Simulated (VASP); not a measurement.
# Band structure of W₂B, by element

W₂B in the tetragonal space group I4/mcm, with a = 5.568 Å and c = 4.744 Å. Calculated in VASP with the LDA functional (8 × 8 × 8 k-points). The size of the dots shows how much of each state lies on each element, as shares of the weight projected on atoms.

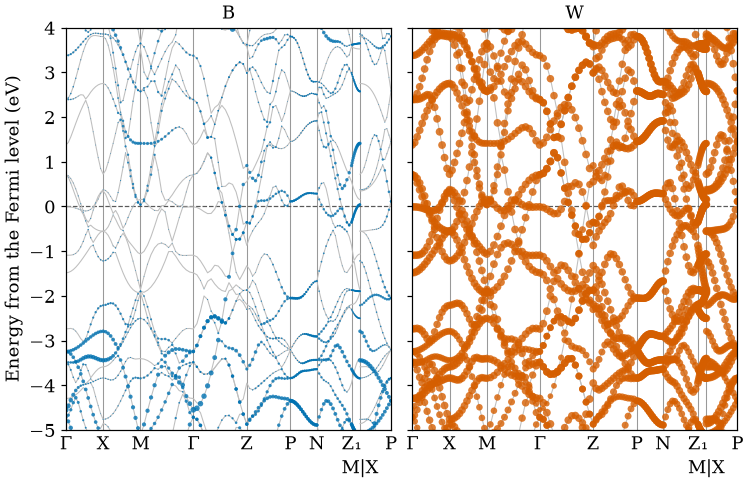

Within 0.3 eV of the Fermi level the states on these lines have 95 % of their weight on W and 5 % on B. Spin–orbit coupling is left out; with W in the crystal it would split and shift some of these bands, gaps included.

The run (VASP, SCF and bands, LDA, BW2, 6 atoms, k-mesh 8×8×8, cutoff 420 eV) took 29 s on 4 MPI ranks of Intel Xeon 6975P-C (Granite Rapids), shared host.
